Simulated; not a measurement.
# Single-point calculation, with input and output: CH5F3InN (charge −1)

CH5F3InN, charge −1, multiplicity 2, computed with UKS B3LYP/def2-mTZVP.

Some settings of this run were made unusual or wrong on purpose. The geometry comes from this level: PBE0-D4/def2-TZVP.

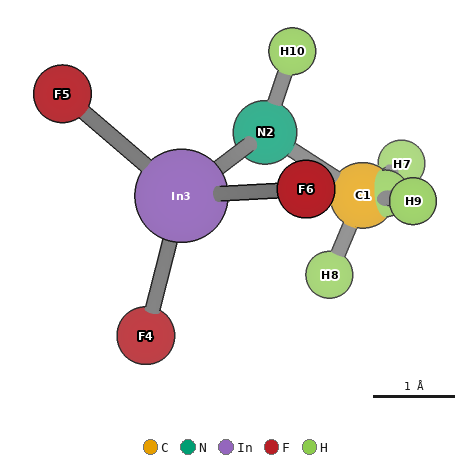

The structure (ball-and-stick view, seen at a tilt; atoms are numbered from 1 in the order of the input). Sticks mark near contacts.

### Input file
```yaml
crystal:
  periodic: [false, false, false]
  atoms:
    - {symbol: C, position_ang: [0.043941, -1.148303, 0.881138]}
    - {symbol: N, position_ang: [0.684440, -0.324739, -0.179328]}
    - {symbol: In, position_ang: [-0.553813, 1.399421, -0.781885]}
    - {symbol: F, position_ang: [-2.047193, 0.330669, -1.475179]}
    - {symbol: F, position_ang: [0.571504, 2.331219, -2.100969]}
    - {symbol: F, position_ang: [-0.746396, 2.185025, 1.023744]}
    - {symbol: H, position_ang: [0.667633, -2.017939, 1.142113]}
    - {symbol: H, position_ang: [-0.878966, -1.452969, 0.398254]}
    - {symbol: H, position_ang: [-0.217923, -0.554644, 1.684926]}
    - {symbol: H, position_ang: [1.612707, 0.053663, 0.244588]}
    - {symbol: H, position_ang: [0.043941, -1.098303, 1.181138]}
basis:
  gaussian: {orbitals: def2-mTZVP}
total_charge: -1
magnetization: {spin_polarized: true, initial_magnetization: 1}
hamiltonian: {xc: {name: B3LYP}}
```

Machine: 4 threads of Arm Neoverse V1, 23 GiB of memory available, shared host.

Launched with:
```bash
dft run in.yaml --threads 4 --pin off --events-out ev --progress --plain --max-ram 11315MiB
```

### What the program printed
```
Functional definition: B3LYP
  name "B3LYP"
  cite "Stephens, Devlin, Chabalowski & Frisch, J. Phys. Chem. 98, 11623 (1994) doi:10.1021/j100096a001"
  cite "Becke, Phys. Rev. A 38, 3098 (1988) doi:10.1103/PhysRevA.38.3098"
  cite "Lee, Yang & Parr, Phys. Rev. B 37, 785 (1988) doi:10.1103/PhysRevB.37.785"
  cite "Vosko, Wilk & Nusair, Can. J. Phys. 58, 1200 (1980) doi:10.1139/p80-159"
  parameter a0 = 0.2
  parameter ax = 0.72
  parameter ac = 0.81
  exchange = (1 - a0 - ax)*slater_x + ax*b88_x + a0*exact_x
  correlation = (1 - ac)*vwn_rpa_c + ac*lyp_c
1386 factors; integrals over basis functions are off by at most 1.0e-3 eV
mean field evaluation 1: about -15824.5032 eV, gradient 7.5e1 eV
mean field evaluation 2: about -15759.5158 eV, gradient 1.2e2 eV
mean field evaluation 4: about -15845.2682 eV, gradient 2.0e1 eV
mean field evaluation 8: about -15846.6953 eV, gradient 9.1e-1 eV
mean field evaluation 16: about -15846.7342 eV, gradient 1.4e-3 eV
mean field -15846.73420755 eV, -582.3567408254 hartree, gradient 3.9e-5 eV, S^2 0.751376; 1 other end points of the search recorded, 0 dependent functions left out
reference -15846.73455601 eV, -582.3567536310 hartree; 34, 33 occupied and 112, 113 virtual orbitals, 1386 factors
Total energy: -15846.73455601 eV, -582.3567536310 hartree
```

### Outcome

| quantity | value |
| --- | --- |
| outcome | converged |
| total energy | −15846.7346 eV |
| ⟨S²⟩ | 0.751 |
| SCF solution under orbital rotations | stable |
| wall time | 4.8 s (CPU time 18 s) |
| peak memory | 0.56 GiB |

### What went wrong

The input was spoiled on purpose: two atoms are placed far too close. The program still converged, but the numbers can't be taken as results for the intended system.
